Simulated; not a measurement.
# Relaxation around an F vacancy in InF₃

An F vacancy in InF₃, a crystal with space group R3̄c: charge state −1, in a supercell of 63 atoms. The atoms were relaxed with PBEsol.

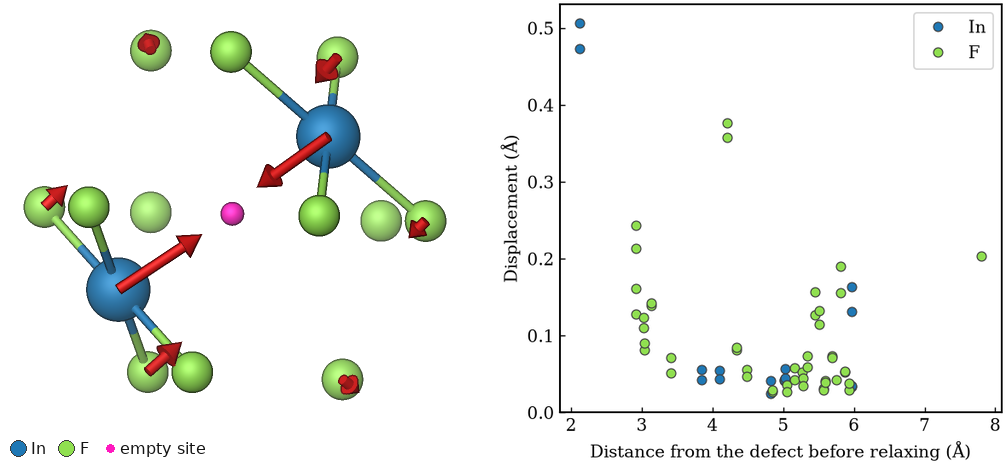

Left: the surroundings of the defect before relaxing, with arrows 3 times as long as the displacements. Right: how far each atom moves.

The nearest neighbours of the empty site are two In. Their distance from it shrinks from 2.12 to 1.64 Å on average. The largest displacement is 0.51 Å; beyond 5.4 Å, half the shortest distance between a defect and its periodic image, no atom moves by more than 0.21 Å.

Measured cost: 1.7 min on 4 threads of Intel Xeon Platinum 8488C (Sapphire Rapids), shared host (relaxation of atoms, PBEsol, In16F47, 63 atoms, charge -1, k-mesh 1×1×1, cutoff 420 eV).
